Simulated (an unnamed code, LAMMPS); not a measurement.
# Squeezing and shearing a frame of amorphous polyacrylonitrile (as short chains C14N4H18) from 540 K (108 atoms): runs compared

Aim: relax a frame of amorphous polyacrylonitrile (as short chains C14N4H18) from 540 K (108 atoms), then change its volume and shape to read moduli from the stress.

Computed with the unnamed code: Kohn-Sham DFT, PBE+D4, PAW (set soft_2), plane waves.

**1. The cell as built**

The cell holds 108 atoms: 42 C, 12 N and 54 H. Its edges and angles: a = 10.877 Å, b = 10.877 Å, c = 10.877 Å, α = 90.0°, β = 90.0°, γ = 90.0°. 3 polyacrylonitrile chains of 4 units with methyl end groups placed at random, at 0.938 g/cm³; overlaps pushed apart, then 20 ps at 800 K with MMFF94 bonds, angles, torsions, charges and radii (Halgren, J. Comput. Chem. 17, 490 (1996)) in harmonic and 12-6 forms. Snapshot after 30 ps at 540 K and fixed volume.

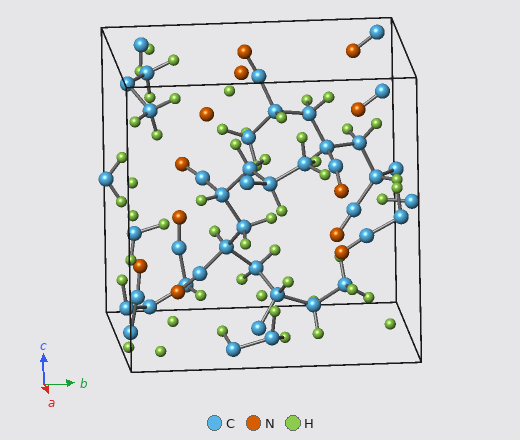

The cell as built. Bonds to atoms that aren't drawn are left out. Some periodic images of atoms are drawn too.

What the set-up can't give: The network of contacts between molecules at the start is that of the classical potential that made the cell, and needn't be the one that DFT or experiment would give. The Brillouin zone is sampled at Γ only.

**2. The reference run**

The reference is a single point at the end of the relaxation.

Every strained cell starts from the geometry of this run, and its atoms are relaxed with the cell held.

Its input, with most atom lines left out:

```yaml
crystal:
  lattice:
    - [10.41274, 0.10731, 0.42428]
    - [0.10731, 9.88015, -0.40506]
    - [0.42428, -0.40506, 11.07376]
  atoms:
    - { symbol: C, position: [0.63435, 0.75045, 0.24787] }
    - { symbol: C, position: [0.60602, 0.65663, 0.13847] }
    - { symbol: C, position: [0.63377, 0.50586, 0.15801] }
    - { symbol: C, position: [0.65982, 0.42897, 0.04092] }
    - { symbol: "N", position: [0.68062, 0.3705, 0.94621] }
    - { symbol: C, position: [0.52453, 0.44069, 0.23457] }
    - { symbol: C, position: [0.57097, 0.33479, 0.31814] }
    [... atom lines 8 to 108 left out ...]
kpoints:
  mp_grid: { grid: [1, 1, 1] }
hamiltonian:
  xc: pbe
  dispersion: d4
scf:
  occupations: { method: fixed }
output:
  forces: true
  stress: true
  populations: intrinsic
  dos:
    method: { smearing: { sigma: 0.1 } }
    de: 0.1
    projected: { site_lists: { C: [C], H: [H], "N": ["N"] } }
  eigenvalues: true
  write_density: true
  write_potential: true
  volumetric_format: npy
  elf: true
```

```
free energy per atom   : -148.2533 eV/atom
r.m.s. force component : 0.00388 eV/Å
pressure               : 0.001477 GPa
```

Filled and empty levels are parted by 6.13 eV (at Γ alone); a semilocal functional tends to put such gaps too low. In a disordered cell it changes from sample to sample, and tail or defect levels can set it.

**3. The runs**

Each row is one run, on 4 threads of AMD EPYC 9R45, shared host. The free energy is the program's total, comparable only between runs with the same functional, potentials and atoms.

```
                                 run  atoms    outcome  ionic steps, all passes  free energy (eV)     time  host memory (GiB)
           Single point at the start    108  converged                        -        -16003.707    2.9 s                1.2
              Cell and atoms relaxed    108  converged                       47        -16011.359  2.3 min                1.2
Single point at the relaxed geometry    108  converged                        -        -16011.359    4.5 s                1.2
                         Volume -3 %    108  converged                        5        -16011.335     19 s                1.2
                         Volume +3 %    108  converged                        5        -16011.337     18 s                1.3
                         Volume -6 %    108  converged                        5        -16011.252     19 s                1.2
                         Volume +6 %    108  converged                        6        -16011.286     22 s                1.3
                        Volume -10 %    108  converged                        6        -16011.039     22 s                1.2
            Stretched by 1 % along x    108  converged                        5        -16011.360     18 s                1.3
           Compressed by 1 % along x    108  converged                        4        -16011.354     14 s                1.2
                Sheared by 2 % in xy    108  converged                        6        -16011.360     22 s                1.3
```

In some runs the program notes that the exchange-correlation potential is rough where the density is thin and the SCF threshold is loose for the stress.

**4. Pressure against volume**

Atoms are relaxed at each volume, in the scaled cell.

| volume change (%) | volume (Å³/atom) | energy change (meV/atom) | pressure (GPa) | largest move on relaxing (Å) | bonds | gap (eV) |
| --- | --- | --- | --- | --- | --- | --- |
| -10 | 9.463 | 2.96 | 1.10 | 0.30 | 105 | 6.04 |
| -6 | 9.884 | 0.99 | 0.48 | 0.16 | 105 | 6.08 |
| -3 | 10.199 | 0.22 | 0.17 | 0.08 | 105 | 6.11 |
| +0 | 10.515 | 0.00 | 0.00 | - | 105 | 6.13 |
| +3 | 10.830 | 0.21 | -0.12 | 0.08 | 105 | 6.14 |
| +6 | 11.146 | 0.68 | -0.30 | 0.17 | 105 | 6.15 |

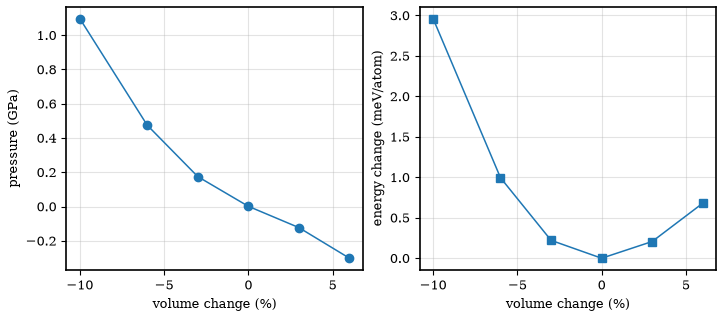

Pressure and energy against volume.

**5. Uniaxial strain and shear**

Stress (GPa, compression positive) less that of the relaxed cell, atoms relaxed:

| strain | xx | yy | zz | xy | energy change (meV/atom) |
| --- | --- | --- | --- | --- | --- |
| stretched by 1 % along x | -0.091 | -0.040 | -0.047 | 0.005 | -0.01 |
| compressed by 1 % along x | 0.099 | 0.019 | 0.009 | -0.004 | 0.04 |
| sheared by 2 % in xy | 0.022 | -0.011 | -0.016 | -0.044 | 0.00 |

**6. Outcome**

The bulk modulus, from the slope of pressure against ln V over the three points nearest the relaxed volume, is 4.96 GPa; between neighbouring points the slope runs 14, 9.6, 5.7, 4.2 and 6.2 GPa from the smallest volume up, without a steady fall, so no pressure derivative is given. The curvature of the energy over the same three points gives 7.25 GPa instead, so stress and energy disagree and the modulus is uncertain by that much. The gap goes from 6.04 eV at the smallest volume to 6.15 eV at the largest, +0.7 eV per unit of ln V by a straight line, on the run's k-points. In the Cartesian axes of the cell, finite differences give C11 = 9.50, C12 = 2.98, C13 = 2.80 and C66 = 2.21 GPa (the shear of 2 % is the engineering strain, εxy = 0.01). The mean of C11, C12 and C13, which equals the bulk modulus in a cubic or isotropic solid, is 5.09 GPa: it agrees with the bulk modulus within 10 %. For an isotropic solid C66 would equal (C11 − C12)/2 = 3.26 GPa; so small a sample needn't be isotropic, and C66 rests on one shear. With the bulk modulus and C66 as K and G, Young's modulus would be about 5.8 GPa and Poisson's ratio 0.31.

Caveats: Strains are finite and relaxations stop at the force tolerance of the input, which can leave moduli too stiff; they are those of a static cell at zero temperature. Volumes are changed with the cell's shape held, so in an anisotropic solid the modulus lies over the one under free hydrostatic load. The program notes that the SCF threshold of the relaxations is loose for the stress. The cell edges changed by -4, -9 and +2 % with the Γ point alone; in so small a cell a change of shape can follow the discrete levels, so shape, energy gain and any gap at the end may be artefacts of the sampling.

The DFT runs together took 5 min of wall time.

[Logs are printed without paths, hosts, clocks, repeated set-up lines and the standing remarks that a program may print on its own settings, such as how far it seeks lower states.]

[Hosts, paths, dates, database ids (printed as entryN), source tags and the programs' standing remarks are cut or masked in the printed files.]

[The MMFF94 radii named for the starting cell were scaled by 0.96; in molecules described by MMFF94, hydrogen bound to N, O or S took a small fixed 12-6 site in their place.]
